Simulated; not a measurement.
# HPbO: one candidate of a structure search

Where does this trial cell of HPbO go when cell and atoms are let free?

Computed with an electronic-structure code (DFT PBE, scalar-relativistic, plane waves, PAW, unless a step's input says otherwise).

2 further runs of the same task are left out: 1 that didn't finish, 1 set aside as unsound or not needed.

## Step 1: The starting structure

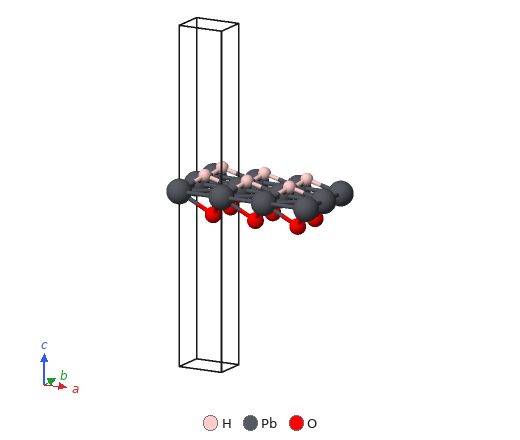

The starting structure, seen slightly off an axis (hydrogen pink, lead dark grey, oxygen red). 3×2×1 cells are drawn. Atoms on the faces are drawn again on the opposite ones.

Coordinates:

```
CELL_PARAMETERS angstrom
2.85126 0.00000 0.00000
-1.42563 2.46926 0.00000
0.00000 0.00000 16.00000
ATOMIC_POSITIONS crystal
H 0.33333 0.66667 0.55122
Pb 0.00000 0.00000 0.51313
O 0.66667 0.33333 0.44878
```

Recipe of the guess: Janus sheet modelled on a layer of MoO2, with Pb on the Mo sites. The dimensions are guesses.

It is a sheet, periodic along a and b, with vacuum along c; volumes and pressures of the box carry no meaning, and space groups named for it are those of the box.

## Step 2: Probe: one point on a coarse mesh

File input.yaml:

```yaml
crystal:
  lattice:
    - [2.85126137, 0.0, 0.0]
    - [-1.42563024, 2.4692645, 0.0]
    - [0.0, 0.0, 16.0]
  atoms:
    - { symbol: H, position: [0.33333333, 0.66666667, 0.55121776] }
    - { symbol: Pb, position: [0.0, 0.0, 0.513125] }
    - { symbol: O, position: [0.66666667, 0.33333333, 0.44878224] }
  periodic: [true, true, false]
basis:
  ecutwfc: 420
kpoints:
  mp_grid: { grid: [6, 6, 1] }
hamiltonian:
  xc: pbe
scf:
  occupations: { method: gaussian, width: 0.1 }
  lower_state_search: "off"
output:
  forces: true
  stress: true
  eigenvalues: true
```

The run is started by

```sh
> dft run input.yaml --threads 1 --pin off --max-ram 2048MiB --backend cpu --events-out ev --progress --plain --runs-dir out
```

Log, cut to the lines that bear on the results:

```text
[...]
SCF converged after 7 iterations
Free energy (F): -12481.568560 eV
[...]
E sigma→0 (E₀):  -12481.567527 eV
Entropy (-TS):   -0.002065 eV (-0.688 meV/atom)
Fermi energy:    -3.979070 eV
[...]
--- Forces (eV/Å), atoms counted from 1 ---
  atom   1  H      0.00000000     0.00000000     3.67360458
  atom   2  Pb     0.00000000    -0.00000000     5.28471052
  atom   3  O     -0.00000000    -0.00000000    -8.95849762
[...]
--- 2D stress c σ (N/m, compression-positive) ---
       69.092861       0.000000       0.000000
        0.000000      69.092861       0.000000
        0.000000       0.000000       0.000000
  P = ½ c Tr σ = 69.0929 N/m
--- Band table (eV; the first three rows and the last of 7) ---
  k-point 0: bands = ["-27.6279", "-23.2346", "-23.2346", "-22.7875", "-21.8772", "-21.8772", "-17.2096", "-8.8676", "-7.6642", "-7.6642", "-4.0584", "-1.6301 (-1.6426°)", "-0.7083", "0.4170", "0.9309"]
[...]
  ° read free of the cell's end (the report's vacuum.weakly_bound_levels)
```

Wall time 1.9 s (1 thread of Intel Xeon 6975P-C (Granite Rapids), shared host); peak memory 0.38 GiB.

Read-out: largest force 8.96 eV/Å, gap on this mesh none (metal). A guess like this is first relaxed loosely on the coarse mesh.

## Step 3: Rough relaxation on the coarse mesh

Changes to input.yaml since step 2:

```diff
@@ -23 +23,6 @@
   eigenvalues: true
+relax:
+  adjacent_minimum: "off"
+  f_tol: 0.04
+  max_steps: 70
+  cell: { stress_2d_tol: 0.16 }
```

The run is started by

```sh
> dft run input.yaml --threads 1 --pin off --max-ram 2048MiB --backend cpu --events-out ev --progress --plain --runs-dir out
```

Log:

```text
Warning: crystal.periodic: the lattice vector that does not repeat stood 0.000° off the slab's normal, 16.000 Å along it as the deck builds it. The run solves the slab on a vector along the normal, 27.078 Å long, with every atom where it was (on the deck's vector they left 14.36 Å outside them, and the widest stretch free of ions among them is 1.03 Å). A fractional position that the run reports is one of the run's cell, which starts as this one, and not of the deck's: it goes into a deck with that cell's vectors. The slab on that cell runs as it stands in a deck that lists each atom with its symbol and moment, types crystal.periodic and leaves out crystal.checkpoint, crystal.saddle_side, crystal.structure_sha256, crystal.space_group, crystal.setting, crystal.reduce_to_primitive, crystal.supercell, crystal.defects and each atom's wyckoff. Where those keys changed the vectors of the plane, lay the indices of each lattice_plane and lattice_line anew on these rows. Along the normal they count this vector already. An outside_sphere can name other atoms there (type this run's as sites). In the order of the run's atom list the slab is: crystal.lattice: [[2.85126137, 0.0, 0.0], [-1.42563024, 2.4692645, 0.0], [0.0, -0.0, 27.07793664]]; position: [0.3333333299999999, 0.66666667, 0.3257073933385199]; position: [0.0, 0.0, 0.3031988777118285]; position: [0.66666667, 0.33333333, 0.2651795790596842];
Warning: the atoms were moved onto the symmetric positions of the space group found under crystal.symmetry.tolerance 1.0e-5 (fractional; no operation is sought that the atoms, as they stand in a round, miss by more than twice it, and no atom is moved by as much as it), and the run uses the moved positions. Before a round's move an operation carried an atom to 2.85e-8 Å from where it should land, the largest such distance. Atom 0 (counting from 0) moved farthest, by 1.65e-8 Å; the longest move in fractions of the cell, of whichever atom, is 4.7e-4 of the tolerance, in 1 round. To run the atoms as typed, lower crystal.symmetry.tolerance until the operations that they miss are no longer found, or set crystal.symmetry.detect: false (a key that needs symmetry detection or time reversal refuses this as the deck is read). The cell that the run holds for the slab and the positions used, fractions of it, in the order of the run's atom list, to be typed as slab_cell_height_set says: crystal.lattice: [[2.851261208775403, -2.56920869728992e-7, 0.0], [-1.4256303818877014, 2.46926476808506, 0.0], [0.0, 0.0, 27.07793664]]; position: [0.3333333333333333, 0.6666666666666667, 0.3257073933385199]; position: [0.0, 0.0, 0.3031988777118285]; position: [0.6666666666666666, 0.3333333333333333, 0.2651795790596842]; The lattice was moved too: crystal.lattice misses the space group found at crystal.symmetry.tolerance 1.0e-5 in a digit that the deck types, which is why this is a warning: making the lattice exact moves one of its numbers by a whole unit of that number's last typed decimal, or more. The operation that it misses by the most changes a squared length by the fraction 3.76e-7. The run uses the lattice that is a stretch of the typed one, with no rotation, onto the one that keeps every operation to a double's rounding (on a very oblique basis the stretch itself rounds by more); the deck's lattice vector that moved farthest moved by 3.03e-7 Å. To run the lattice as typed, set crystal.symmetry.tolerance under 1.56e-8, the least fraction by which an operation that the lattice misses changes a squared length (the same key also sets how far an atom may lie from its image, so lowering it can lose operations that the atoms keep only within it), or set crystal.symmetry.detect: false, as for the atoms. crystal.lattice made exact, in Å and degrees: [[2.851261208775403, -2.56920869728992e-7, 0.0], [-1.4256303818877014, 2.46926476808506, 0.0], [0.0, 0.0, 27.07793664]]. It is of the cell that the run set for the slab: pasted over the deck's crystal.lattice together with the atoms' positions on it (this notice's atoms.positions_frac where the atoms moved, else slab_cell_height_set's deck.positions_frac) it runs the same cell (given as lengths and angles, that cell in the form's own orientation, a rigid turn of the misfit's size from the one run here, for which a checkpoint.post_process_only pass over this run's state can be refused: where this run relaxes nothing, give such a pass this deck's own crystal.lattice, as typed; behind a relaxation, as crystal.lattice, the state's own cell, identity.cell in its checkpoint.json), and a matrix so pasted ends this notice, except on a very skew basis of the lattice, where the rounding of the pasted numbers themselves can read as a misfit: the cell is then moved again, and that move is told again. The lattice as run is in this notice's lattice.as_run_ang field (Run.prep()["deck_notices"] in Python, the deck_notice line of an events file, deck_notices of dft run --dry-run=json, or deck_notices in record.json in the deck's checkpoint.write directory).
Warning: RAYON_NUM_THREADS=1 ignored (pool sized by the plan → 1); use --threads N
crystal.periodic: the lattice vector that does not repeat stood 0.000° off the slab's normal, 16.000 Å along it as the deck builds it. The run solves the slab on a vector along the normal, 27.078 Å long, with every atom where it was (on the deck's vector they left 14.36 Å outside them, and the widest stretch free of ions among them is 1.03 Å). A fractional position that the run reports is one of the run's cell, which starts as this one, and not of the deck's: it goes into a deck with that cell's vectors. The slab on that cell runs as it stands in a deck that lists each atom with its symbol and moment, types crystal.periodic and leaves out crystal.checkpoint, crystal.saddle_side, crystal.structure_sha256, crystal.space_group, crystal.setting, crystal.reduce_to_primitive, crystal.supercell, crystal.defects and each atom's wyckoff. Where those keys changed the vectors of the plane, lay the indices of each lattice_plane and lattice_line anew on these rows. Along the normal they count this vector already. An outside_sphere can name other atoms there (type this run's as sites). In the order of the run's atom list the slab is: crystal.lattice: [[2.85126137, 0.0, 0.0], [-1.42563024, 2.4692645, 0.0], [0.0, -0.0, 27.07793664]]; position: [0.3333333299999999, 0.66666667, 0.3257073933385199]; position: [0.0, 0.0, 0.3031988777118285]; position: [0.66666667, 0.33333333, 0.2651795790596842];
Engine: dft, x86_64-unknown-linux-gnu
Pseudopotentials: kind: paw
Pseudopotential: H, paw, valence charge 1, recommended cutoff 420 eV (normal), H.paw
Pseudopotential: Pb, paw, valence charge 14, recommended cutoff 420 eV (normal), Pb.paw
Pseudopotential: O, paw, valence charge 6, recommended cutoff 420 eV (normal), O.paw
Functional definition: PBE
  parameter kappa = 0.804
  parameter beta = 0.06672455060314922
  exchange = pbe_x(kappa = kappa, mu = beta*pi^2/3)
  correlation = pbe_c(beta = beta)
Crystal: 3 atoms, lattice volume = 190.643 Å³
Basis set: ecut = 420 eV, 3763 PW (Γ), exchange–correlation on 40×40×384 points (8 copies of the dense FFT grid, shifted against one another)
Bands: 15, of which v1, the nominal top of the filled ones, is band 11 counted from 1 (10 counted from 0)
Symmetry: 6 space group operations
Space group: P3m1 (ITA 156), of the structure as read, at distance tolerance 5.8e-5 Å
k-points: 7 of 36 (time reversal used)
Non-local potential: H, projectors of the file, l = 0: 2, l = 1: 1
Non-local potential: Pb, projectors of the file, l = 0: 2, l = 1: 2, l = 2: 2, l = 3: 2
Non-local potential: O, projectors of the file, l = 0: 2, l = 1: 2, l = 2: 1
PAW form: soft (Blöchl's): semilocal exchange-correlation on the pseudo side does not see the compensation charge
PAW one-centre angular grid: H, 110 points (default); XC on 64 Gauss nodes
PAW one-centre angular grid: Pb, 590 points (default); XC on 64 Gauss nodes
PAW one-centre angular grid: O, 110 points (default); XC on 64 Gauss nodes
Initial density: superposition of atomic densities (neutral atoms: chi_scale 0, normalization atom), corrected by the library's trained network
Initial wavefunctions: pseudopotential atomic-orbital guess
Functional: x = pbe(κ = 0.804, μ = 0.2195149727645171), c = pbe(β = 0.06672455060314922)
SCF iter   1: F=—  HF=-12481.612845 eV  |F-HF|=—  |Δ(HF+E_count)|=         —  Δρ=5.45e-3  dr2=2.33e-1  ethr=1.77e-3  ⟨swp⟩=18.7  Hψ=1423  notcnv=0
preconditioner: auto → LDOS  [insulator: Δε(μ)=0.944 eV  Ē_g=19.223 eV  σ=0.100 eV  W_gap=0.84  n_scr=16 (ndim 8)  ℏωp=12.3 eV  f_vac=0.803  D(μ)=1.22/eV (n_scr^D=8)  ε∞_Penn≈1.4  β→1.0]
SCF iter   2: F=—  HF=-12481.567059 eV  |F-HF|=—  |Δ(HF+E_count)|=   4.58e-2  Δρ=2.66e-3  dr2=1.21e-2  ethr=1.11e-3  ⟨swp⟩=5.1  Hψ=288  notcnv=0  defer=2
SCF iter   3: F=—  HF=-12481.569834 eV  |F-HF|=—  |Δ(HF+E_count)|=   2.78e-3  Δρ=1.33e-3  dr2=7.56e-3  ethr=5.78e-5  ⟨swp⟩=3.7  Hψ=316  notcnv=0  defer=2
SCF iter   4: F=—  HF=-12481.568548 eV  |F-HF|=—  |Δ(HF+E_count)|=   1.29e-3  Δρ=2.82e-4  dr2=2.33e-4  ethr=3.60e-5  ⟨swp⟩=3.9  Hψ=243  notcnv=0  defer=2
SCF iter   5: F=—  HF=-12481.568534 eV  |F-HF|=—  |Δ(HF+E_count)|=   1.42e-5  Δρ=7.08e-5  dr2=1.05e-5  ethr=1.11e-6  ⟨swp⟩=3.9  Hψ=307  notcnv=0  defer=2
SCF iter   6: F=—  HF=-12481.568559 eV  |F-HF|=—  |Δ(HF+E_count)|=   2.49e-5  Δρ=3.18e-5  dr2=1.56e-6  ethr=5.01e-8  ⟨swp⟩=4.0  Hψ=294  notcnv=0  defer=2
iter 7 did not close the SCF: its close was put off until two iterations running show no level that it waits for move by more than its bar (scf_convergence_deferred on its scf_iter line)
SCF iter   7: F=-12481.568560 eV  HF=-12481.568559 eV  |F-HF|=2.98e-7  |Δ(HF+E_count)|=   4.62e-7  Δρ=4.59e-6  dr2=7.13e-8  ethr=4.76e-10  ⟨swp⟩=17.3  Hψ=1078  notcnv=0
iter 8 did not close the SCF: its close was put off until two iterations running show no level that it waits for move by more than its bar (scf_convergence_deferred on its scf_iter line)
SCF iter   8: F=-12481.568560 eV  HF=-12481.568560 eV  |F-HF|=1.10e-8  |Δ(HF+E_count)|=   3.25e-7  Δρ=1.01e-6  dr2=3.35e-9  ethr=3.39e-10  ⟨swp⟩=9.1  Hψ=733  notcnv=0
SCF iter   9: F=-12481.568560 eV  HF=-12481.568560 eV  |F-HF|=8.13e-10  |Δ(HF+E_count)|=   1.19e-8  Δρ=2.41e-7  dr2=1.80e-10  ethr=1.60e-11  ⟨swp⟩=5.7  Hψ=546  notcnv=0
SCF 1 converged in 9 iterations: F = -12481.568560 eV  dr2 = 1.80e-10
relax step   1: F+E_penalty+E_count = -12481.56855959 eV  Δ(F+E_penalty+E_count) = +0.000e0 eV  max|allowed force component| = 8.958e0 eV/Å  Δτ_max = 0.0000 Å  P = +69.093 N/m  Ω = 190.643 Å³  fix = [c, alpha, beta]  reactions: c +0.000 N/m  (9 SCF iters, dr2 threshold 1.00e-7 eV, accepted)
[... from here on, the SCF cycles and remarks between the steps are left out ...]
relax step   2: F+E_penalty+E_count = -12485.09425703 eV  Δ(F+E_penalty+E_count) = -3.526e0 eV  max|allowed force component| = 2.339e0 eV/Å  Δτ_max = 0.1878 Å  P = +32.146 N/m  Ω = 209.479 Å³  energy of the carried Pulay correction = -8.000e-3 eV  fix = [c, alpha, beta]  reactions: c +0.000 N/m  (11 SCF iters, dr2 threshold 3.00e-7 eV, accepted)
relax step   3: F+E_penalty+E_count = -12486.34699160 eV  Δ(F+E_penalty+E_count) = -1.253e0 eV  max|allowed force component| = 1.064e0 eV/Å  Δτ_max = 0.0909 Å  P = +16.553 N/m  Ω = 229.382 Å³  energy of the carried Pulay correction = -1.568e-2 eV  fix = [c, alpha, beta]  reactions: c +0.000 N/m  (9 SCF iters, dr2 threshold 3.00e-7 eV, accepted)
relax step   4: F+E_penalty+E_count = -12486.90053149 eV  Δ(F+E_penalty+E_count) = -5.535e-1 eV  max|allowed force component| = 3.953e-1 eV/Å  Δτ_max = 0.0388 Å  P = +6.391 N/m  Ω = 250.456 Å³  energy of the carried Pulay correction = -2.306e-2 eV  fix = [c, alpha, beta]  reactions: c +0.000 N/m  (10 SCF iters, dr2 threshold 3.00e-7 eV, accepted)
relax step   5: F+E_penalty+E_count = -12487.01944357 eV  Δ(F+E_penalty+E_count) = -1.189e-1 eV  max|allowed force component| = 1.239e-1 eV/Å  Δτ_max = 0.0179 Å  P = +0.866 N/m  Ω = 266.018 Å³  energy of the carried Pulay correction = -2.809e-2 eV  fix = [c, alpha, beta]  reactions: c +0.000 N/m  (7 SCF iters, dr2 threshold 3.00e-7 eV, accepted)
relax step   6: F+E_penalty+E_count = -12487.02280000 eV  Δ(F+E_penalty+E_count) = -3.356e-3 eV  max|allowed force component| = 1.181e-2 eV/Å  Δτ_max = 0.0213 Å  P = +0.073 N/m  Ω = 267.905 Å³  energy of the carried Pulay correction = -2.867e-2 eV  fix = [c, alpha, beta]  reactions: c +0.000 N/m  (8 SCF iters, dr2 threshold 3.00e-7 eV, accepted)
relax step   7: F+E_penalty+E_count = -12487.27007599 eV  Δ(F+E_penalty+E_count) = -2.473e-1 eV  max|allowed force component| = 3.031e-2 eV/Å  Δτ_max = 0.0000 Å  P = +3.533 N/m  Ω = 267.905 Å³  fix = [c, alpha, beta]  reactions: c +0.000 N/m  stress off target by 3.53e0 N/m on what of the cell is left free  SCF on the basis re-selected at this cell (its energy is not comparable with the rows above)  (10 SCF iters)
relax step   8: F+E_penalty+E_count = -12487.33238340 eV  Δ(F+E_penalty+E_count) = -6.231e-2 eV  max|allowed force component| = 2.972e-2 eV/Å  Δτ_max = 0.0356 Å  P = +1.235 N/m  Ω = 280.536 Å³  energy of the carried Pulay correction = -4.972e-3 eV  fix = [c, alpha, beta]  reactions: c +0.000 N/m  (9 SCF iters, dr2 threshold 3.00e-7 eV, accepted)
relax step   9: F+E_penalty+E_count = -12487.31366474 eV  Δ(F+E_penalty+E_count) = +1.872e-2 eV  max|allowed force component| = 6.970e-1 eV/Å  Δτ_max = 0.0633 Å  P = +0.594 N/m  Ω = 289.944 Å³  energy of the carried Pulay correction = -9.889e-3 eV  fix = [c, alpha, beta]  (10 SCF iters, dr2 threshold 3.00e-7 eV, rejected (line search))
relax step  10: F+E_penalty+E_count = -12487.33942211 eV  Δ(F+E_penalty+E_count) = -7.039e-3 eV  max|allowed force component| = 1.082e-2 eV/Å  Δτ_max = 0.0096 Å  P = +0.532 N/m  Ω = 285.103 Å³  energy of the carried Pulay correction = -7.215e-3 eV  fix = [c, alpha, beta]  reactions: c +0.000 N/m  (11 SCF iters, accepted)
relax step  11: F+E_penalty+E_count = -12487.33986154 eV  Δ(F+E_penalty+E_count) = -4.394e-4 eV  max|allowed force component| = 7.877e-3 eV/Å  Δτ_max = 0.0061 Å  P = +0.071 N/m  Ω = 288.142 Å³  energy of the carried Pulay correction = -8.856e-3 eV  fix = [c, alpha, beta]  reactions: c +0.000 N/m  (7 SCF iters, dr2 threshold 3.00e-7 eV, accepted)
relax step  12: F+E_penalty+E_count = -12487.34955907 eV  Δ(F+E_penalty+E_count) = -9.698e-3 eV  max|allowed force component| = 8.163e-3 eV/Å  Δτ_max = 0.0000 Å  P = +0.116 N/m  Ω = 288.142 Å³  fix = [c, alpha, beta]  reactions: c +0.000 N/m  stress off target by 1.16e-1 N/m on what of the cell is left free  SCF on the basis re-selected at this cell (its energy is not comparable with the rows above)  (7 SCF iters)
basis re-selected at this cell: Δ(F+E_penalty+E_count) = -9.698e-3 eV, ΔP = +0.045 N/m vs the last step (what re-selecting the basis moved, of the pressure what is left beyond the Pulay correction that the steps carried, after the strain that the cell walked since its last selection, with what the two solves' SCF thresholds leave and, on support functions, any second-order correction that the steps lacked; it is no measure of the basis error at this ecutwfc). This SCF's stress stands 1.16e-1 N/m from its target on what of the cell is left free (relax.cell.stress_2d_tol is 1.60e-1 N/m) and its largest allowed force component is 8.16e-3 eV/Å (relax.f_tol is 4.00e-2 eV/Å): within both
SCF converged after 7 iterations
Free energy (F): -12487.349559 eV
Harris-Foulkes:  -12487.349559 eV  (|F-HF|=1.30e-9)
Internal energy: -12487.343651 eV  (E = F + TS)
E sigma→0 (E₀):  -12487.346605 eV
Entropy (-TS):   -0.005908 eV (-1.969 meV/atom)
Fermi energy:    -5.747014 eV
--- Per-component energies (eV) ---
  E_band       = -349.039810
  E_kinetic    = 474.727650
  E_local      = -23523.674927  (includes V_loc(G=0)·N_el)
  E_nonlocal   = 401.270219
  E_hartree    = 11454.732407
  E_xc         = -300.888892
  E_vxc        = -234.922579  (∫ρ·V_xc dr)
  E_paw        = -10567.175494  (= ΣΔE_a)
  E_vpaw       = -375.906446  (= ΣTr[D̂ρ^β])
  E_aug_tail   = 0.001334  (compensation charges beyond the density's cutoff)
  E_ewald      = 9573.664051
  E_smearing   = -0.005908  (= −TS)
  E_closure    = 0.000000  (closes the sum)
  Σ components = -12487.349559   (vs F -12487.349559, Δ=0.00e0)
--- Forces (eV/Å), atoms counted from 1 ---
  atom   1  H     -0.00000000    -0.00000000    -0.00816222
  atom   2  Pb    -0.00000000    -0.00000000     0.00599786
  atom   3  O      0.00000000     0.00000000     0.00216744
  max |Σ_I F_I| component: 3.08e-6 eV/Å
--- 2D stress c σ (N/m, compression-positive) ---
        0.115752       0.000000      -0.000000
       -0.000000       0.115752      -0.000000
       -0.000000      -0.000000       0.000000
  P = ½ c Tr σ = 0.1158 N/m
--- Band table (eV; the first three rows and the last of 7) ---
  k-point 0: bands = ["-23.5990", "-22.0480", "-22.0480", "-21.8483", "-21.8446", "-21.8446", "-14.3595", "-7.6903", "-7.6903", "-7.5047", "-5.7156", "-1.4154 (-1.4194°)", "-0.4699", "0.0021", "0.6574"]
  k-point 1: bands = ["-23.6332", "-22.0298", "-21.9832", "-21.9129", "-21.8511", "-21.6045", "-14.0966", "-8.6704", "-7.8781", "-7.4142", "-4.8877", "-1.9485 (-1.9485°)", "-0.7902 (-0.8003°)", "0.0294", "1.0165"]
  k-point 2: bands = ["-23.7364", "-22.0126", "-21.9073", "-21.8663", "-21.8062", "-21.1817", "-13.6220", "-9.5856", "-8.2577", "-7.4463", "-5.6610", "-1.9942", "0.4878 (0.4819°)", "0.7821", "0.9790"]
  k-point 6: bands = ["-23.7849", "-22.0117", "-21.8957", "-21.8815", "-21.8367", "-20.6508", "-13.1355", "-10.6312", "-8.2326", "-7.1240", "-6.8187", "-2.3197", "-0.3493", "0.8762", "3.4363"]
  ° read free of the cell's end (the report's vacuum.weakly_bound_levels)
--- Relaxed structure (10 steps of the walk, 9 accepted, 2 SCFs on fresh bases) ---
  F+E_penalty+E_count = -12487.34955907 eV   max|allowed force component| = 8.163e-3 eV/Å   (the final SCF, on the basis selected at the relaxed cell)
  cell:  # Å, volume = 288.1416 Å³
    - [3.5053376772728435, -3.158582601637029e-7, 3.3667400404630705e-82]
    - [-1.7526685650951443, 3.0357116352901508, -7.169255671794465e-83]
    - [3.197335128092908e-81, 1.0598019398897432e-81, 27.07793664]
  atoms:
    - { symbol: H, position: [0.33333333333333337, 0.6666666666666669, 0.3369592630487015] }
    - { symbol: Pb, position: [-2.088895040949375e-18, -1.0444471944582029e-18, 0.2980515757607927] }
    - { symbol: O, position: [0.6666666666666666, 0.33333333333333337, 0.2590750113005383] }
```

Wall time 29 s (1 thread of Intel Xeon 6975P-C (Granite Rapids), shared host); peak memory 0.44 GiB.

Step by step:

```tsv
step	energy from step 1 (eV/cell)	largest force component (eV/Å)	area (Å²)
1	0.0000	8.9584	7.041
2	-3.5257	2.3387	7.736
3	-4.7784	1.0641	8.471
4	-5.3320	0.3953	9.249
5	-5.4509	0.1239	9.824
6	-5.4542	0.0118	9.894
7	-5.7015	0.0303	9.894
8	-5.7638	0.0297	10.360
9	-5.7451	0.6970	10.708
10	-5.7709	0.0108	10.529
11	-5.7713	0.0079	10.641
12	-5.7810	0.0082	10.641
```

Step 1 is the start. The plane-wave basis is chosen anew at steps 7, 12, where the geometry repeats and the energy can jump. Not accepted: step 9. The program itself set the box along c to 27.1 Å, to cut off the images.

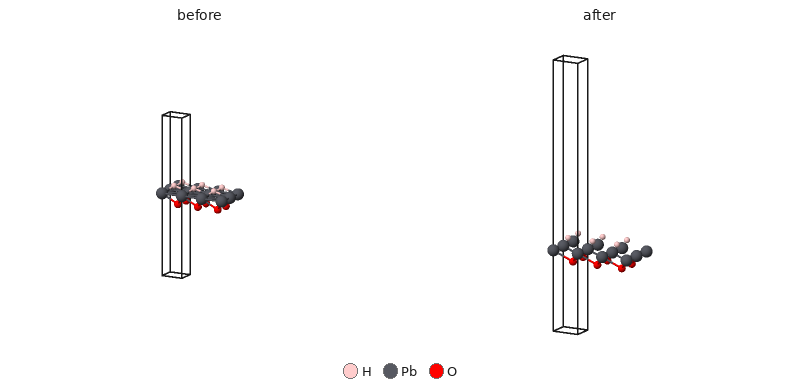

The sheet before (left) and after (right) the relaxation, at one scale.

```tsv
	before	after
a (Å)	2.851	3.505
b (Å)	2.851	3.505
γ (°)	120.0	120.0
area (Å²/atom)	2.35	3.55
thickness between outermost nuclei (Å)	1.64	2.11
shortest distance (Å)	1.755	2.282
layer group	p3m1 (No. 69)	p3m1 (No. 69)
```

[end of part 1 of 2]
